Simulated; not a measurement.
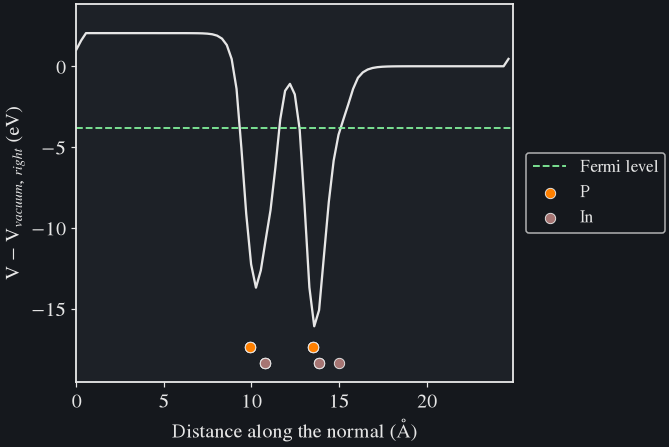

Plane-averaged electrostatic potential energy of an electron across the slab; circles at the bottom mark the heights of the atoms.

The material is a (111) slab cut from InP (F-43m), ended by In above and P below, 16 atoms in the cell, the slab at its places in the relaxed adsorbed structure.

Method: DFT PBE+D3(BJ), scalar-relativistic, plane waves, PAW, no spin polarisation, 2×2×1 k mesh, 420 eV cutoff.

### What is the work function?

The work function is 3.80 eV at the right face and 5.85 eV at the left.

### How thick are slab and vacuum?

The outermost atoms are 5.1 Å apart, which leaves 19.9 Å of vacuum in a cell 24.9 Å high.

Timing: a run of the PBE+D3(BJ) single point behind this took 21 s of wall time on 4 threads of Intel Xeon Platinum 8259CL (Skylake/Cascade Lake). Shared host; development build.
